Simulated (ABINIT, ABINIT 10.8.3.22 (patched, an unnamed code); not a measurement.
# A GW chain in ABINIT: CsH (Fm-3m)

Aim: the G0W0 gap of CsH (Fm-3m) on LDA, step by step.

Main program and level: ABINIT 10.8.3.22 (patched build); LDA and many-body steps on it, plane waves.

The database entry behind the starting cell differs from later determinations by our own check (0.1 to 0.3 % short, probably kX units), so it need not match the best structure at ambient conditions.

## Step 1: Set-up

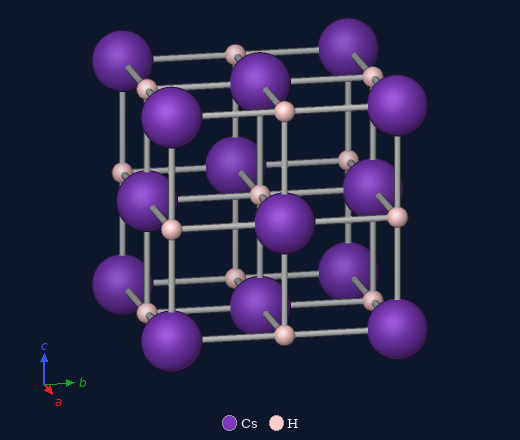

The cell as given, slightly off an axis (caesium purple, hydrogen pink). This picture shows the conventional cell, with its axes. Some periodic images of atoms are drawn too.

The cell and positions come from the Crystallography Open Database and are kept as given unless a step says otherwise. Spin-orbit coupling is left out unless a step names it.

## Step 2: Ground state

This step: ABINIT 10.8.3.22 (patched build); DFT, LDA, plane waves, norm-conserving pseudopotentials.

The ground-state density comes first.

Input file run.abi:

```
acell 3*1.0 Angstrom
rprim 
  -0.000000000000 3.188000000000 3.188000000000
  3.188000000000 -0.000000000000 3.188000000000
  3.188000000000 3.188000000000 -0.000000000000
ntypat 2
znucl 55 1
natom 2
typat 1 2
xred 
  0.000000000000 0.000000000000 0.000000000000
  0.500000000000 0.500000000000 0.500000000000
pp_dirpath "pseudos"
pseudos "Cs.upf, H.upf"
ecut 31
ngkpt 6 6 6
nshiftk 1
shiftk 0 0 0
kptopt 1
chksymbreak 0
nband 10
occopt 1
tolvrs 1e-10
nstep 60
prtwf 0
optforces 0
optstress 0
indata_prefix "in"
outdata_prefix "out"
tmpdata_prefix "tmp"
```

Command:

```bash
$ abinit run.abi > log
```

Numbers of over 12 decimals in the logs are rounded to 6 here.

The log of the run:

```text
.Version 10.8.3.22 of ABINIT. v10.8.2 released Aug 2026.

 Symmetries : space group Fm -3 m (#225); Bravais cF (face-center cubic)
================================================================================
 Values of the parameters that define the memory need of the present run
     intxc =       0    ionmov =       0      iscf =       7    lmnmax =       8
     lnmax =       8     mgfft =      45  mpssoang =       4    mqgrid =    3001
     natom =       2  nloc_mem =       1    nspden =       1   nspinor =       1
    nsppol =       1      nsym =      48    n1xccc =    2501    ntypat =       2
    occopt =       1   xclevel =       1
-    mband =          10        mffmem =           1         mkmem =          16
       mpw =        3623          nfft =       91125          nkpt =          16
================================================================================
  Rough estimation (10% accuracy) of disk space for files :
================================================================================

--------------------------------------------------------------------------------
------------- Echo of variables that govern the present computation ------------
--------------------------------------------------------------------------------
 -outvars: echo values of preprocessed input variables --------
            acell      1.8897261259E+00  1.8897261259E+00  1.8897261259E+00 Bohr

      chksymbreak           0
             ecut      3.10000000E+01 Hartree
-          fftalg         112

              ixc       -1012
              kpt      0.00000000E+00  0.00000000E+00  0.00000000E+00
                       1.66666667E-01  0.00000000E+00  0.00000000E+00
                       3.33333333E-01  0.00000000E+00  0.00000000E+00
                       5.00000000E-01  0.00000000E+00  0.00000000E+00
                       1.66666667E-01  1.66666667E-01  0.00000000E+00
                       3.33333333E-01  1.66666667E-01  0.00000000E+00
                       5.00000000E-01  1.66666667E-01  0.00000000E+00
                      -3.33333333E-01  1.66666667E-01  0.00000000E+00
                      -1.66666667E-01  1.66666667E-01  0.00000000E+00
   [... 5 further rows ...]
                      -3.33333333E-01  3.33333333E-01  1.66666667E-01
                      -3.33333333E-01  5.00000000E-01  1.66666667E-01
         kptrlatt        6    0    0      0    6    0      0    0    6
          kptrlen      5.11191270E+01
P           mkmem          16
            natom           2
            nband          10
            ngfft          45      45      45
             nkpt          16
            nstep          60
             nsym          48
           ntypat           2
              occ      2.000000  2.000000  2.000000  2.000000  2.000000  0.000000
                       0.000000  0.000000  0.000000  0.000000
        optforces           0
        optstress           0
            prtwf           0
            rprim     -0.0000000000E+00  3.1880000000E+00  3.1880000000E+00
[...]
spgroup         225

           tolvrs      1.00000000E-10

             xred      0.0000000000E+00  0.0000000000E+00  0.0000000000E+00
[...]
znucl       55.00000    1.00000

================================================================================

 chkinp: Checking input parameters for consistency.

================================================================================
== DATASET  1 ==================================================================
-   mpi_nproc: 1, omp_nthreads: -1 (-1 if OMP is not activated)

--- !DatasetInfo
iteration_state: {dtset: 1, }
dimensions: {natom: 2, nkpt: 16, mband: 10, nsppol: 1, nspinor: 1, nspden: 1, mpw: 3623, }
cutoff_energies: {ecut:  31.0, pawecutdg:  -1.0, }
electrons: {nelect:   1.00000000E+01, charge:   0.00000000E+00, occopt:   1.00000000E+00, tsmear:   1.00000000E-02, }

 Real(R)+Recip(G) space primitive vectors, cartesian coordinates (Bohr,Bohr^-1):
 R(1)=  0.0000000  6.0244469  6.0244469  G(1)= -0.0829952  0.0829952  0.0829952
 R(2)=  6.0244469  0.0000000  6.0244469  G(2)=  0.0829952 -0.0829952  0.0829952
 R(3)=  6.0244469  6.0244469  0.0000000  G(3)=  0.0829952  0.0829952 -0.0829952
 Unit cell volume ucvol=  4.3730207E+02 bohr^3
 Angles (23,13,12)=  6.00000000E+01  6.00000000E+01  6.00000000E+01 degrees

 getcut: wavevector=  0.0000  0.0000  0.0000  ngfft=  45  45  45
         ecut(hartree)=     31.000   => boxcut(ratio)=   2.06051

--- Pseudopotential description ------------------------------------------------
- Cs Generated using ONCVPSP code by D. R. Hamann
- 55.00000   9.00000  201201                  znucl, zion, pspdat
12 -1012 3 -1 2328                            pspcod,pspxc,lmax,lloc,mmax
     nproj     2     2     2     2
  pspatm : epsatm=   21.68725381
         --- l  ekb(1:nproj) -->
[...]
pspatm: atomic psp has been read  and splines computed

- H Generated using ONCVPSP code by D. R. Hamann
-  1.00000   1.00000  180309                  znucl, zion, pspdat
12 -1012 1 -1 1180                            pspcod,pspxc,lmax,lloc,mmax
     nproj     2     1     0     0
  pspatm : epsatm=    0.35439867
         --- l  ekb(1:nproj) -->
             0   -1.665338   -0.519510
             1   -0.275071
 pspatm: atomic psp has been read  and splines computed

   2.20416525E+02                                ecore*ucvol(ha*bohr**3)
--------------------------------------------------------------------------------

_setup2: Arith. and geom. avg. npw (full set) are    3602.847    3602.825

================================================================================

--- !BeginCycle
iteration_state: {dtset: 1, }
solver: {iscf: 7, nstep: 60, nline: 4, wfoptalg: 0, }
tolerances: {tolvrs: 1.00E-10, }

     iter   Etot(hartree)      deltaE(h)  residm     vres2
 ETOT  1  -23.995877116049    -2.400E+01 2.032E-02 2.162E+02
 ETOT  2  -24.026635544660    -3.076E-02 6.803E-04 1.090E+00
 ETOT  3  -24.026903292651    -2.677E-04 2.019E-03 4.215E-01
 ETOT  4  -24.026934009558    -3.072E-05 2.475E-03 5.396E-04
 ETOT  5  -24.026934158056    -1.485E-07 3.509E-03 7.016E-05
 ETOT  6  -24.026934171512    -1.346E-08 7.499E-04 3.046E-06
 ETOT  7  -24.026934172015    -5.026E-10 4.624E-04 1.556E-07
 ETOT  8  -24.026934172056    -4.122E-11 7.432E-05 1.211E-08
 ETOT  9  -24.026934172058    -1.840E-12 1.214E-05 8.183E-11

 At SCF step    9       vres2   =  8.18E-11 < tolvrs=  1.00E-10 =>converged.

--- !ResultsGS
iteration_state: {dtset: 1, }
comment   : Summary of ground state results
lattice_vectors:
- [ -0.0000000,   6.0244469,   6.0244469, ]
- [  6.0244469,  -0.0000000,   6.0244469, ]
- [  6.0244469,   6.0244469,  -0.0000000, ]
lattice_lengths: [   8.51985,    8.51985,    8.51985, ]
lattice_angles: [ 60.000,  60.000,  60.000, ] # degrees, (23, 13, 12)
lattice_volume:   4.3730207E+02
convergence: {deltae: -1.840E-12, res2:  8.183E-11, residm:  1.214E-05, diffor:  0.000E+00, }
etotal    :  -2.40269342E+01
entropy   :   0.00000000E+00
fermie    :   6.42267460E-02
cartesian_stress_tensor: null
pressure_GPa: null
xred      :
- [  0.0000E+00,   0.0000E+00,   0.0000E+00, Cs]
- [  5.0000E-01,   5.0000E-01,   5.0000E-01,  H]
cartesian_forces: null
force_length_stats: {min: null, max: null, mean: null, }

 Integrated electronic density in atomic spheres:
 ------------------------------------------------
 Atom  Sphere_radius  Integrated_density
    1        2.00000          4.47256378
    2        2.00000          1.08668999
================================================================================

 ----iterations are completed or convergence reached----

 Mean square residual over all n,k,spin=   13.344E-08; max=  12.139E-06
 reduced coordinates (array xred) for    2 atoms
       0.000000000000      0.000000000000      0.000000000000
       0.500000000000      0.500000000000      0.500000000000
 rms dE/dt=  0.0000E+00; max dE/dt=  0.0000E+00; dE/dt below (all hartree)
    1       0.000000000000      0.000000000000      0.000000000000
    2       0.000000000000      0.000000000000      0.000000000000

 cartesian coordinates (angstrom) at end:
    1      0.000000     0.000000     0.000000
    2      3.188000     3.188000     3.188000
 length scales=  1.889726125908  1.889726125908  1.889726125908 bohr
              =  1.000000000000  1.000000000000  1.000000000000 angstroms
 prteigrs : about to open file out_EIG
 Fermi (or HOMO) energy (hartree) =   0.06423   Average Vxc (hartree)=  -0.28349
 Eigenvalues (hartree) for nkpt=  16  k points:
 kpt#   1, nband= 10, wtk=  0.00463, kpt=  0.0000  0.0000  0.0000 (reduced coord)
  -0.72637   -0.22574   -0.22574   -0.22574   -0.00418    0.24858    0.24858    0.24858
   0.27254    0.31552
 prteigrs : prtvol=0 or 1, do not print more k-points.

--- !EnergyTerms
iteration_state     : {dtset: 1, }
comment             : Components of total free energy in Hartree
kinetic             :  5.64887023681931E+00
hartree             :  3.20055276836607E+00
xc                  : -7.18822019839371E+00
Ewald energy        : -1.64153609977453E+01
psp_core            :  5.04037228558503E-01
local_psp           : -1.30822222923221E+01
non_local_psp       :  3.30540908265912E+00
total_energy        : -2.40269341720581E+01
total_energy_eV     : -6.53806186062633E+02
band_energy         : -2.80224718086789E+00

== END DATASET(S) ==============================================================
================================================================================

 -outvars: echo values of variables after computation  --------
           etotal     -2.4026934172E+01
            nband          10
             nkpt          16
          spgroup         225
 [... the other variables as echoed above ...]

 Calculation completed.
```

Wall time 15 s (1 MPI rank of Arm Neoverse V2, shared host); peak memory 0.08 GiB.

This step gave:

| Quantity | Value |
| --- | --- |
| total energy | -653.8062 eV |
| gap | 1.956 eV |
| k of the valence top | 0.5, 0, 0 |
| k of the conduction bottom | 0.5, 0, 0 |
| least direct gap | 1.956 eV |

The gap is direct, at (0.500, 0.000, 0.000).

## Step 3: Bands along the symmetry lines

Levels along a band path, at the cheap level, show where the edges lie and whether the meshes to come will hold them.

Input file run.abi:

```
acell 3*1.0 Angstrom
rprim 
  -0.000000000000 3.188000000000 3.188000000000
  3.188000000000 -0.000000000000 3.188000000000
  3.188000000000 3.188000000000 -0.000000000000
ntypat 2
znucl 55 1
natom 2
typat 1 2
xred 
  0.000000000000 0.000000000000 0.000000000000
  0.500000000000 0.500000000000 0.500000000000
pp_dirpath "pseudos"
pseudos "Cs.upf, H.upf"
ecut 31
iscf -2
irdden 1
kptopt 0
nkpt 50
kpt 
  0.00000000 0.00000000 0.00000000
  0.06250000 0.00000000 0.06250000
  0.12500000 0.00000000 0.12500000
  0.18750000 0.00000000 0.18750000
  0.25000000 0.00000000 0.25000000
  0.31250000 0.00000000 0.31250000
  0.37500000 0.00000000 0.37500000
  0.43750000 0.00000000 0.43750000
  0.50000000 0.00000000 0.50000000
  0.51562500 0.03125000 0.51562500
  0.53125000 0.06250000 0.53125000
  0.54687500 0.09375000 0.54687500
  0.56250000 0.12500000 0.56250000
  0.57812500 0.15625000 0.57812500
  0.59375000 0.18750000 0.59375000
  0.60937500 0.21875000 0.60937500
  0.62500000 0.25000000 0.62500000
  0.37500000 0.37500000 0.75000000
  0.32812500 0.32812500 0.65625000
  0.28125000 0.28125000 0.56250000
  0.23437500 0.23437500 0.46875000
  0.18750000 0.18750000 0.37500000
  0.14062500 0.14062500 0.28125000
  0.09375000 0.09375000 0.18750000
  0.04687500 0.04687500 0.09375000
  0.00000000 0.00000000 0.00000000
  0.06250000 0.06250000 0.06250000
  0.12500000 0.12500000 0.12500000
  0.18750000 0.18750000 0.18750000
  0.25000000 0.25000000 0.25000000
  0.31250000 0.31250000 0.31250000
  0.37500000 0.37500000 0.37500000
  0.43750000 0.43750000 0.43750000
  0.50000000 0.50000000 0.50000000
  0.50000000 0.46875000 0.53125000
  0.50000000 0.43750000 0.56250000
  0.50000000 0.40625000 0.59375000
  0.50000000 0.37500000 0.62500000
  0.50000000 0.34375000 0.65625000
  0.50000000 0.31250000 0.68750000
  0.50000000 0.28125000 0.71875000
  0.50000000 0.25000000 0.75000000
  0.50000000 0.21875000 0.71875000
  0.50000000 0.18750000 0.68750000
  0.50000000 0.15625000 0.65625000
  0.50000000 0.12500000 0.62500000
  0.50000000 0.09375000 0.59375000
  0.50000000 0.06250000 0.56250000
  0.50000000 0.03125000 0.53125000
  0.50000000 0.00000000 0.50000000
istwfk *1
nband 12
nbdbuf 2
tolwfr 1e-08
nstep 40
prtwf 0
prtvol 0
indata_prefix "in"
outdata_prefix "out"
tmpdata_prefix "tmp"
```

Command:

```bash
$ abinit run.abi > log
```

The log of the run:

```text
.Version 10.8.3.22 of ABINIT. v10.8.2 released Aug 2026.

 Symmetries : space group Fm -3 m (#225); Bravais cF (face-center cubic)
[... echo of the input left out ...]
== DATASET  1 ==================================================================
-   mpi_nproc: 1, omp_nthreads: -1 (-1 if OMP is not activated)

--- !DatasetInfo
iteration_state: {dtset: 1, }
dimensions: {natom: 2, nkpt: 50, mband: 12, nsppol: 1, nspinor: 1, nspden: 1, mpw: 3647, }
cutoff_energies: {ecut:  31.0, pawecutdg:  -1.0, }
electrons: {nelect:   1.00000000E+01, charge:   0.00000000E+00, occopt:   1.00000000E+00, tsmear:   1.00000000E-02, }

 Real(R)+Recip(G) space primitive vectors, cartesian coordinates (Bohr,Bohr^-1):
 R(1)=  0.0000000  6.0244469  6.0244469  G(1)= -0.0829952  0.0829952  0.0829952
 R(2)=  6.0244469  0.0000000  6.0244469  G(2)=  0.0829952 -0.0829952  0.0829952
 R(3)=  6.0244469  6.0244469  0.0000000  G(3)=  0.0829952  0.0829952 -0.0829952
 Unit cell volume ucvol=  4.3730207E+02 bohr^3
 Angles (23,13,12)=  6.00000000E+01  6.00000000E+01  6.00000000E+01 degrees

 getcut: wavevector=  0.0000  0.0000  0.0000  ngfft=  45  45  45
         ecut(hartree)=     31.000   => boxcut(ratio)=   2.06051

--- Pseudopotential description ------------------------------------------------
- Cs Generated using ONCVPSP code by D. R. Hamann
- 55.00000   9.00000  201201                  znucl, zion, pspdat
12 -1012 3 -1 2328                            pspcod,pspxc,lmax,lloc,mmax
     nproj     2     2     2     2
  pspatm : epsatm=   21.68725381
         --- l  ekb(1:nproj) -->
             0    6.247599    0.778427
             1    6.343167    0.797067
             2    3.778962    0.917083
[...]
pspatm: atomic psp has been read  and splines computed

- H Generated using ONCVPSP code by D. R. Hamann
-  1.00000   1.00000  180309                  znucl, zion, pspdat
12 -1012 1 -1 1180                            pspcod,pspxc,lmax,lloc,mmax
     nproj     2     1     0     0
  pspatm : epsatm=    0.35439867
         --- l  ekb(1:nproj) -->
[...]
1   -0.275071
 pspatm: atomic psp has been read  and splines computed

--------------------------------------------------------------------------------

================================================================================
 prteigrs : about to open file out_EIG
 Non-SCF case, kpt    1 (  0.00000  0.00000  0.00000), residuals and eigenvalues=
  7.51E-09  3.10E-09  4.63E-09  9.16E-09  6.49E-09  3.37E-09  7.86E-09  6.58E-09
  8.80E-09  9.05E-09  7.97E-09  2.55E-06
 -7.2637E-01 -2.2574E-01 -2.2574E-01 -2.2574E-01 -4.1780E-03  2.4858E-01
  2.4858E-01  2.4858E-01  2.7254E-01  3.1552E-01  3.1552E-01  3.5833E-01
 Non-SCF case, kpt    2 (  0.06250  0.00000  0.06250), residuals and eigenvalues=
  7.70E-09  4.42E-09  4.96E-09  9.96E-09  8.63E-09  9.85E-09  7.34E-09  6.30E-09
  3.99E-09  7.18E-09  9.80E-09  1.48E-06
 -7.2622E-01 -2.2719E-01 -2.2615E-01 -2.2615E-01 -1.0032E-03  2.4240E-01
[...]
Non-SCF case, kpt    3 (  0.12500  0.00000  0.12500), residuals and eigenvalues=
  6.52E-09  4.30E-09  3.48E-09  7.12E-09  8.60E-09  9.82E-09  9.53E-09  6.48E-09
  8.49E-09  6.21E-09  9.19E-09  2.48E-05
[...]
Non-SCF case, kpt   49 (  0.50000  0.03125  0.53125), residuals and eigenvalues=
[...]
Non-SCF case, kpt   50 (  0.50000  0.00000  0.50000), residuals and eigenvalues=
[...]
-7.2256E-01 -2.5304E-01 -2.3609E-01 -2.3609E-01  2.0059E-02  1.7030E-01
  2.5890E-01  3.5343E-01  3.5343E-01  3.5382E-01  3.7044E-01  3.8831E-01

--- !ResultsGS
iteration_state: {dtset: 1, }
comment   : Summary of ground state results
lattice_vectors:
- [ -0.0000000,   6.0244469,   6.0244469, ]
- [  6.0244469,  -0.0000000,   6.0244469, ]
- [  6.0244469,   6.0244469,  -0.0000000, ]
lattice_lengths: [   8.51985,    8.51985,    8.51985, ]
lattice_angles: [ 60.000,  60.000,  60.000, ] # degrees, (23, 13, 12)
lattice_volume:   4.3730207E+02
convergence: {deltae:  0.000E+00, res2:  0.000E+00, residm:  9.997E-09, diffor:  0.000E+00, }
etotal    :  -2.40269342E+01
entropy   :   0.00000000E+00
fermie    :   6.42267460E-02
cartesian_stress_tensor: null
pressure_GPa: null
xred      :
- [  0.0000E+00,   0.0000E+00,   0.0000E+00, Cs]
- [  5.0000E-01,   5.0000E-01,   5.0000E-01,  H]
cartesian_forces: null
force_length_stats: {min: null, max: null, mean: null, }

 Integrated electronic density in atomic spheres:
 ------------------------------------------------
 Atom  Sphere_radius  Integrated_density
[...]
================================================================================

 ----iterations are completed or convergence reached----

 Mean square residual over all n,k,spin=   68.736E-10; max=  99.969E-10
 reduced coordinates (array xred) for    2 atoms
       0.000000000000      0.000000000000      0.000000000000
       0.500000000000      0.500000000000      0.500000000000

 cartesian coordinates (angstrom) at end:
[...]
length scales=  1.889726125908  1.889726125908  1.889726125908 bohr
              =  1.000000000000  1.000000000000  1.000000000000 angstroms
 prteigrs : about to open file out_EIG
 Eigenvalues (hartree) for nkpt=  50  k points:
 kpt#   1, nband= 12, wtk=  1.00000, kpt=  0.0000  0.0000  0.0000 (reduced coord)
[...]
kpt#   2, nband= 12, wtk=  1.00000, kpt=  0.0625  0.0000  0.0625 (reduced coord)
[...]
kpt#   3, nband= 12, wtk=  1.00000, kpt=  0.1250  0.0000  0.1250 (reduced coord)
[...]
kpt#  49, nband= 12, wtk=  1.00000, kpt=  0.5000  0.0313  0.5313 (reduced coord)
  -0.72256   -0.25289   -0.23627   -0.23616    0.02062    0.17097    0.25764    0.33542
   0.35393    0.35991    0.38185    0.38853
 kpt#  50, nband= 12, wtk=  1.00000, kpt=  0.5000  0.0000  0.5000 (reduced coord)
  -0.72256   -0.25304   -0.23609   -0.23609    0.02006    0.17030    0.25890    0.35343
   0.35343    0.35382    0.37044    0.38831

== END DATASET(S) ==============================================================
================================================================================

 -outvars: echo values of variables after computation  --------
            nband          12
             nkpt          50
          spgroup         225
 [... the other variables as echoed above ...]

 Calculation completed.
```

The job ended after 39 s (1 MPI rank; peak memory 0.09 GiB).

Numbers from this step:

- gap: 1.956 eV
- k of the valence top: 0.5, 0.5, 0.5
- k of the conduction bottom: 0.5, 0.5, 0.5
- least direct gap: 1.956 eV

The gap is 1.956 eV, as in the run before at this level.

Electronic bands along the path, in eV, zero at the top of the highest filled band; v1 is the highest filled band, c1 the lowest empty one:

| point | v4 | v3 | v2 | v1 | c1 | c2 | c3 | c4 |
| --- | --- | --- | --- | --- | --- | --- | --- | --- |
| Γ | -7.89 | -7.89 | -7.89 | -1.86 | 5.02 | 5.02 | 5.02 | 5.67 |
| X | -8.63 | -8.17 | -8.17 | -1.20 | 2.89 | 5.30 | 7.87 | 7.87 |
| U | -8.51 | -8.38 | -8.11 | -0.79 | 3.17 | 4.56 | 6.07 | 6.45 |
| jump to K | -8.51 | -8.38 | -8.11 | -0.79 | 3.17 | 4.56 | 6.07 | 6.45 |
| Γ | -7.89 | -7.89 | -7.89 | -1.86 | 5.02 | 5.02 | 5.02 | 5.67 |
| L | -8.76 | -7.99 | -7.99 | 0.00 | 1.96 | 4.58 | 4.58 | 6.84 |
| W | -8.41 | -8.41 | -8.22 | -0.75 | 3.92 | 3.92 | 4.95 | 8.26 |
| X | -8.63 | -8.17 | -8.17 | -1.20 | 2.89 | 5.30 | 7.87 | 7.87 |

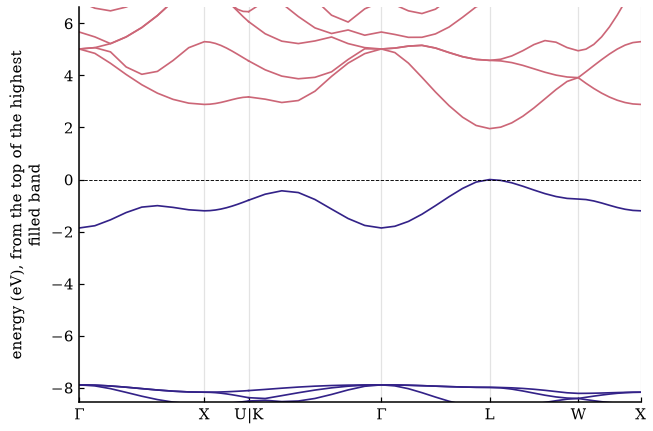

Electronic bands along the path; lines of filled and empty bands in two colours.

(Continued in part 2 of 2.)

[Paths, hosts, dates, memory and timing lines, banners, echoed tables and standing remarks are left out of the program output.]

[Logs are printed without paths, hosts, clocks, repeated set-up lines and the standing remarks that a program may print on its own settings, such as how far it seeks lower states.]

[Runs of the session that timed out or met a known fault of the program may be left out.]

[Hosts, paths, dates, database ids (printed as entryN), source tags and the programs' standing remarks are cut or masked in the printed files.]

[G0W0 gaps are taken among the corrected bands and points alone; a level outside them can change the order at an edge.]

[Where the unnamed code stands beside ABINIT at settings called matched, ABINIT's density can come from a denser mesh and the files from another edition; pairs whose starting gaps differed by over 0.03 eV were left out, so agreement reads better than it is.]
